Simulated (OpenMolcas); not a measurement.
## Multiconfigurational calculation, with input and output: Cr⁴⁺

Cr⁴⁺, among 5 point charges of −1 e at 1.79 Å, trigonal bipyramid (D3h), axial distortion 0.93, whose field is part of the energies. Computed at this level: state-averaged CASSCF, active space 2 electrons in the shell 3d, basis ANO-RCC-VTZP, DKH2 scalar Hamiltonian, spin-orbit coupling by RASSI with atomic mean-field integrals (OpenMolcas).

The input:
```
&GATEWAY
Coord
1

Cr 0.0 0.0 0.0
Basis=ANO-RCC-VTZP
Group=NoSym
NoMove
AngMom=0.0 0.0 0.0
AMFI
XField
5 Angstrom 0
1.790000 0.000000 0.000000 -1.000000
-0.895000 1.550185 0.000000 -1.000000
-0.895000 -1.550185 0.000000 -1.000000
0.000000 0.000000 1.664700 -1.000000
0.000000 0.000000 -1.664700 -1.000000
&SEWARD
&RASSCF
FileOrb=start.orb
Symmetry=1
Spin=3
nActEl=2 0 0
Inactive=9
Ras2=5
CIRoot=10 10 1
SDav=10
CIMx=300
Iter=120 100
PrWF=0.3
OrbListing=Nothing
MaxOrb=0
>>> COPY $Project.JobIph JOB001
&RASSCF
FileOrb=start.orb
Symmetry=1
Spin=1
nActEl=2 0 0
Inactive=9
Ras2=5
CIRoot=15 15 1
SDav=15
CIMx=300
Iter=120 100
PrWF=0.3
OrbListing=Nothing
MaxOrb=0
>>> COPY $Project.JobIph JOB002
&RASSI
NrOfJobIphs=2 10 15
1 2 3 4 5 6 7 8 9 10
1 2 3 4 5 6 7 8 9 10 11 12 13 14 15
IphNames
JOB001
JOB002
EJob
SpinOrbit
DIPRint=1.0
SOCoupling=1000.0
Subsets=2
Property=9
'ANGMOM' 1 'ANGMOM' 2 'ANGMOM' 3 'MLTPL  1' 1 'MLTPL  1' 2 'MLTPL  1' 3
'AMFI' 1 'AMFI' 2 'AMFI' 3
SOProperty=3
'ANGMOM' 1 'ANGMOM' 2 'ANGMOM' 3
```

The file start.orb holds starting orbitals from an earlier step. A driver script formed the levels outside the program, from RASSI's spin-orbit matrix and the active-space energies, averaged over the components of each term or state.

Hardware: 1 thread of Arm Neoverse V2, 24 GiB of memory available, shared host.

Launched with:
```bash
OMP_NUM_THREADS=1 MOLCAS_MEM=1689 MOLCAS_PROJECT=a pymolcas a.inp > a.log  # once for each step of the input, in one work folder
```

Log (extracts):
```
--- SEWARD ---
Basis set label: CR.ANO-RCC...6S5P3D2F1G.

      Electronic valence basis set:
      ------------------
      Associated Effective Charge  24.000000 au
      Associated Actual Charge     24.000000 au
      Nuclear Model: Point charge

      Shell  nPrim  nBasis  Cartesian Spherical Contaminant
         s      21       6        X
         p      15       5        X
         d      10       3                 X
         f       6       2                 X
         g       4       1                 X
                  Relativistic Douglas-Kroll-Hess integrals:
                    - DKH order of Hamiltonian: 2
                    - DKH order of Properties : 0
                  Atomic mean-field integrals
--- RASSCF ---
Wave function specifications:
      -----------------------------

      Number of closed shell electrons          18
      Number of electrons in active shells       2
      Max number of holes in RAS1 space          0
      Max nr of electrons in RAS3 space          0
      Number of inactive orbitals                9
      Number of active orbitals                  5
      Number of secondary orbitals              45
      Spin quantum number                      1.0
      State symmetry                             1
Orbital specifications:
      -----------------------

      Symmetry species                           1
                                                 a
      Frozen orbitals                            0
      Inactive orbitals                          9
      Active orbitals                            5
      RAS1 orbitals                              0
      RAS2 orbitals                              5
      RAS3 orbitals                              0
      Secondary orbitals                        45
      Deleted orbitals                           0
      Number of basis functions                 59
      Number of CSFs                            10
      Number of root(s) required                10
      Iter CI   SX   CI       RASSCF       Energy    max ROT     max BLB   max BLB  Level Ln srch  Step   QN
          iter iter root      energy       change     param      element    value   shift minimum  type update
 Nr of preliminary CI iterations:   1
      Total energies have been shifted. Add                -1000.00 au
        1   1   10    0   -51.62142040    0.00E+00   3.00E-01*   9  23 1 -6.08E-01*  0.00   0.00    SX    NO
        2   1   12    0   -52.05473133   -4.33E-01*  2.30E-02    7  21 1  1.78E-01*  0.07   0.00    SX    NO
        3   1   12    0   -52.07023250   -1.55E-02* -1.73E-02    9  23 1 -3.90E-02*  0.00   0.00    SX    NO
        4   1   11    0   -52.07148285   -1.25E-03* -8.64E-03    7  21 1  1.60E-02*  0.02   0.00    SX    NO
        5   1   11    0   -52.07165621   -1.73E-04* -3.10E-03    9  23 1 -5.85E-03*  0.00   0.69    QN   YES
        6   1    9    0   -52.07169919   -4.30E-05* -7.83E-04    9  23 1 -3.41E-04*  0.01   0.99    QN   YES
        7   1    9    0   -52.07169941   -2.23E-07* -3.25E-04    7  21 1  2.36E-04*  0.01   0.58    LS   YES
        8   1    7    0   -52.07169964   -2.26E-07* -6.17E-05    8  10 1 -4.37E-05   0.01   1.00    QN   YES
        9   1    7    0   -52.07169965   -9.55E-09  -2.52E-05    7  21 1  2.18E-05   0.01   0.75    QN   YES
      Convergence after  9 iterations
       10   1    7    0   -52.07169965   -1.67E-09  -2.52E-05    8  10 1 -5.84E-06   0.01   0.75    QN   YES
      Natural orbitals and occupation numbers for root  1
      sym 1:   0.500000   0.500000  -0.000000   0.500000   0.500000
      Natural orbitals and occupation numbers for root  2
      sym 1:   0.500000   0.500000  -0.000000   0.500000   0.500000
      Natural orbitals and occupation numbers for root  3
      sym 1:   0.249176   0.750824   0.000000   0.750824   0.249176
::    RASSCF root number  1 Total energy:  -1052.10554019
::    RASSCF root number  2 Total energy:  -1052.10551328
::    RASSCF root number  3 Total energy:  -1052.10247050
::    RASSCF root number  4 Total energy:  -1052.09784501
::    RASSCF root number  5 Total energy:  -1052.09784501
::    RASSCF root number  6 Total energy:  -1052.08837254
::    RASSCF root number  7 Total energy:  -1052.08837253
::    RASSCF root number  8 Total energy:  -1052.02296347
::    RASSCF root number  9 Total energy:  -1052.00403699
::    RASSCF root number 10 Total energy:  -1052.00403698
--- RASSCF ---
Wave function specifications:
      -----------------------------

      Number of closed shell electrons          18
      Number of electrons in active shells       2
      Max number of holes in RAS1 space          0
      Max nr of electrons in RAS3 space          0
      Number of inactive orbitals                9
      Number of active orbitals                  5
      Number of secondary orbitals              45
      Spin quantum number                      0.0
      State symmetry                             1
Orbital specifications:
      -----------------------

      Symmetry species                           1
                                                 a
      Frozen orbitals                            0
      Inactive orbitals                          9
      Active orbitals                            5
      RAS1 orbitals                              0
      RAS2 orbitals                              5
      RAS3 orbitals                              0
      Secondary orbitals                        45
      Deleted orbitals                           0
      Number of basis functions                 59
      Number of CSFs                            15
      Number of root(s) required                15
      Iter CI   SX   CI       RASSCF       Energy    max ROT     max BLB   max BLB  Level Ln srch  Step   QN
          iter iter root      energy       change     param      element    value   shift minimum  type update
 Nr of preliminary CI iterations:   1
      Total energies have been shifted. Add                -1000.00 au
        1   1   11    0   -51.98750249    0.00E+00   1.65E-02   13  30 1 -8.07E-03*  0.00   0.00    SX    NO
        2   1   11    0   -51.98799185   -4.89E-04*  5.41E-03    9  23 1 -8.03E-03*  0.00   0.00    SX    NO
        3   1   10    0   -51.98804351   -5.17E-05* -2.68E-03    9  23 1  2.64E-03*  0.00   0.00    SX    NO
        4   1   10    0   -51.98805333   -9.82E-06*  1.18E-03    9  23 1 -1.29E-03*  0.00   0.00    SX    NO
        5   1    9    0   -51.98805551   -2.18E-06*  5.17E-04    8  22 1  5.74E-04*  0.00   0.65    QN   YES
        6   1    7    0   -51.98805637   -8.60E-07* -6.76E-05    9  23 1  4.05E-05   0.00   0.98    QN   YES
        7   1    7    0   -51.98805638   -5.91E-09   2.42E-05    9  23 1 -3.29E-05   0.00   0.63    QN   YES
      Convergence after  7 iterations
        8   1    7    0   -51.98805638   -3.30E-09   2.42E-05    7  14 1 -2.96E-07   0.00   0.63    QN   YES
      Natural orbitals and occupation numbers for root  1
      sym 1:   0.527830   0.472170   0.527830  -0.000000   0.472170
      Natural orbitals and occupation numbers for root  2
      sym 1:   0.527830   0.472170  -0.000000   0.527830   0.472170
      Natural orbitals and occupation numbers for root  3
      sym 1:   0.653482   0.247606   0.653482   0.197824   0.247606
::    RASSCF root number  1 Total energy:  -1052.03120277
::    RASSCF root number  2 Total energy:  -1052.03120277
::    RASSCF root number  3 Total energy:  -1052.02878298
::    RASSCF root number  4 Total energy:  -1052.02263145
::    RASSCF root number  5 Total energy:  -1052.02263145
::    RASSCF root number  6 Total energy:  -1052.00004683
::    RASSCF root number  7 Total energy:  -1052.00004683
::    RASSCF root number  8 Total energy:  -1051.99397785
::    RASSCF root number  9 Total energy:  -1051.99396766
::    RASSCF root number 10 Total energy:  -1051.98212591
::    RASSCF root number 11 Total energy:  -1051.98212591
::    RASSCF root number 12 Total energy:  -1051.97244354
::    RASSCF root number 13 Total energy:  -1051.97244353
::    RASSCF root number 14 Total energy:  -1051.96734134
::    RASSCF root number 15 Total energy:  -1051.81987488
--- RASSI ---
SPIN-FREE ENERGIES:
  (Shifted by EMIN (a.u.) =      -1052.1055401912)

 SF State       Relative EMIN(au)   Rel lowest level(eV)    D:o, cm**(-1)      L_eff

     1             0.0000000000        0.0000000000              0.0000         3.0
     2             0.0000269069        0.0007321738              5.9054         3.0
     3             0.0030696874        0.0835304500            673.7185         3.0
     4             0.0076951772        0.2093964377           1688.8962         3.0
     5             0.0076951789        0.2093964842           1688.8965         3.0
     6             0.0171676558        0.4671557142           3767.8649         3.0
     7             0.0171676612        0.4671558599           3767.8661         3.0
    11             0.0743374206        2.0228242644          16315.1780         2.1
    12             0.0743374213        2.0228242840          16315.1781         2.1
    13             0.0767572110        2.0886701148          16846.2606         2.2
     8             0.0825767212        2.2470270567          18123.4955         1.0
    14             0.0829087401        2.2560617489          18196.3652         2.1
    15             0.0829087423        2.2560618090          18196.3656         2.1
     9             0.1015032058        2.7620429388          22277.3787         1.0
    10             0.1015032090        2.7620430266          22277.3794         1.0
    16             0.1054933651        2.8706207037          23153.1174         4.0
    17             0.1054933651        2.8706207037          23153.1174         4.0
    18             0.1115623378        3.0357658647          24485.1030         4.0
    19             0.1115725266        3.0360431170          24487.3392         4.0
    20             0.1234142810        3.3582736681          27086.3038         4.0
    21             0.1234142841        3.3582737524          27086.3045         4.0
    22             0.1330966539        3.6217444570          29211.3390         4.0
    23             0.1330966564        3.6217445241          29211.3396         4.0
    24             0.1381988518        3.7605823342          30331.1420         3.9
    25             0.2856653161        7.7733492546          62696.2900         0.1
     Dipole printing threshold changed to   1.00000000E+00

++ Dipole transition strengths (spin-free states):
   -----------------------------------------------
     for osc. strength at least  1.00000000E+00

  ( Max oscillator strength is only    6.3619192966627717E-006 )
--
Eigenvalues of complex Hamiltonian:
   -----------------------------------
  (Shifted by EMIN (a.u.) =      -1052.1055401912)

 SO State       Relative EMIN(au)   Rel lowest level(eV)    D:o, cm**(-1)     J-value

     1            -0.0023324253        0.0000000000              0.0000         1.4
     2            -0.0023324251        0.0000000033              0.0000         1.4
     3            -0.0000930522        0.0609364447            491.4856         1.7
     4            -0.0000662731        0.0616651423            497.3629         1.7
     5             0.0017419642        0.1108697866            894.2251         2.4
     6             0.0022040768        0.1234445097            995.6471         1.6
     7             0.0022040768        0.1234445097            995.6471         1.6
     8             0.0024020716        0.1288322231           1039.1020         2.7
     9             0.0024020719        0.1288322309           1039.1020         2.7
    10             0.0069599090        0.2528572966           2039.4316         3.0
    11             0.0079522305        0.2798597392           2257.2210         3.3
    12             0.0079522317        0.2798597742           2257.2213         3.3
    13             0.0081246371        0.2845511625           2295.0599         2.7
    14             0.0081246371        0.2845511636           2295.0599         2.7
    15             0.0082034937        0.2866969613           2312.3669         3.7
    16             0.0160034922        0.4989457328           4024.2687         2.8
    17             0.0160034923        0.4989457363           4024.2688         2.8
    18             0.0175273324        0.5404115378           4358.7130         3.0
    19             0.0175273377        0.5404116812           4358.7142         3.0
    20             0.0187106749        0.5726119257           4618.4266         2.6
    21             0.0187107990        0.5726153035           4618.4539         2.6
    22             0.0741002799        2.0798398613          16775.0398         1.8
    23             0.0741002806        2.0798398800          16775.0399         1.8
    24             0.0763363157        2.1406854951          17265.7929         2.1
    25             0.0827255847        2.3145463628          18668.0754         1.1
    26             0.0827255869        2.3145464217          18668.0759         1.1
    27             0.0827999380        2.3165696200          18684.3941         1.3
    28             0.0827999381        2.3165696211          18684.3941         1.3
    29             0.0829029970        2.3193739958          18707.0129         1.5
    30             0.1007658926        2.8054481481          22627.4653         1.0
    31             0.1008513261        2.8077729121          22646.2158         1.2
    32             0.1015967832        2.8280578327          22809.8247         1.4
    33             0.1015967864        2.8280579201          22809.8254         1.4
    34             0.1024818687        2.8521422369          23004.0785         1.1
    35             0.1024818687        2.8521422359          23004.0785         1.1
    36             0.1055140330        2.9346516299          23669.5617         1.6
    37             0.1055140330        2.9346516299          23669.5617         1.6
    38             0.1115849612        3.0998500024          25001.9764         2.9
    39             0.1115951464        3.1001271564          25004.2118         2.9
    40             0.1234368108        3.4223552594          27603.1567         3.5
    41             0.1234368139        3.4223553437          27603.1574         3.5
Weights of the five most important spin-orbit-free states for each spin-orbit state.

 SO State  Total energy (au)           Spin-free states, spin, and weights
 -------------------------------------------------------------------------------------------------------
    1        -0.002332       1 1.0  0.5003    2 1.0  0.4944    6 1.0  0.0047   15 0.0  0.0006    4 1.0  0.0001
    2        -0.002332       1 1.0  0.5003    2 1.0  0.4944    7 1.0  0.0047   14 0.0  0.0006    4 1.0  0.0001
    3        -0.000093       1 1.0  0.9953    6 1.0  0.0023    7 1.0  0.0023   19 0.0  0.0000    3 1.0  0.0000
    4        -0.000066       2 1.0  0.9953    6 1.0  0.0024    7 1.0  0.0024   18 0.0  0.0000    3 1.0  0.0000
    5         0.001742       3 1.0  0.8012    4 1.0  0.0989    5 1.0  0.0989   13 0.0  0.0009   10 1.0  0.0000
    6         0.002204       2 1.0  0.5028    1 1.0  0.4970   16 0.0  0.0001   17 0.0  0.0001    7 1.0  0.0000
    7         0.002204       2 1.0  0.5028    1 1.0  0.4970   17 0.0  0.0001   16 0.0  0.0001    6 1.0  0.0000
    8         0.002402       3 1.0  0.8830    4 1.0  0.1148    7 1.0  0.0010    6 1.0  0.0010   12 0.0  0.0003
    9         0.002402       3 1.0  0.8830    5 1.0  0.1148    7 1.0  0.0010    6 1.0  0.0010   11 0.0  0.0003
   10         0.006960       4 1.0  0.5000    5 1.0  0.5000   10 1.0  0.0000    9 1.0  0.0000    2 1.0  0.0000
   11         0.007952       4 1.0  0.8432    3 1.0  0.1162    6 1.0  0.0200    7 1.0  0.0200   12 0.0  0.0006
   12         0.007952       5 1.0  0.8432    3 1.0  0.1162    6 1.0  0.0200    7 1.0  0.0200   11 0.0  0.0006
```

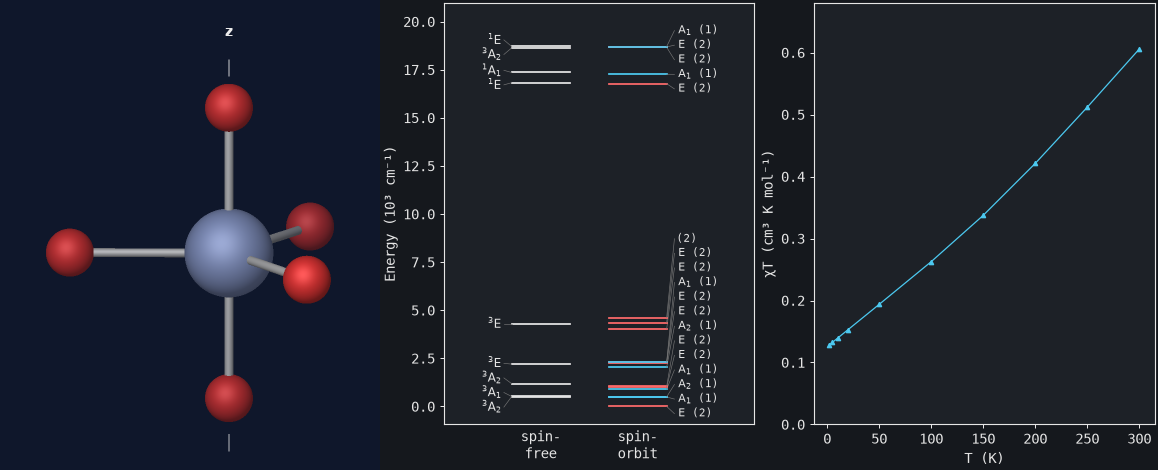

Cr⁴⁺ (3d²) among 5 point charges of −1 e at 1.79 Å, arranged as: trigonal bipyramid (D3h), axial distortion 0.93, with its levels and susceptibility. Labels give the representation in O, Td, D4 or D3 as the site allows (double group for half-integer spin) where it could be assigned and, in brackets, the degeneracy; spin-free states, where drawn, share the zero of the spin-orbit levels. Powder susceptibility by Van Vleck's formula. The ground level is E, doubly degenerate, 100 % from states of spin multiplicity 3. Its principal g values are 0.00, 0.00 and 2.00, easy-axis. The next level lies at 491 cm⁻¹ (A₁). The lowest spin-free state is ³A₂, from the free-ion F term; of the same spin there follow at 6 cm⁻¹ (³A₁), 674 cm⁻¹ (³A₂) and 1,690 cm⁻¹ (³E) above it. χT is 0.128 cm³ K mol⁻¹ at 2 K and 0.606 at 300 K, an effective moment of 2.20 μB.

Results in brief:

```
                                 quantity                value
                                  outcome            converged
      energy of the lowest spin-free term  −1052.10554 hartree
    energy of the lowest spin-orbit level  −1052.10787 hartree
largest spread among components of a term             0.0 cm⁻¹
                                wall time                5.1 s
```

Remarks:

Without dynamic correlation the splittings between terms come out too large, often by 20 to 50 %. Caveats: point charges lack covalency, field too small at true ligand charges.
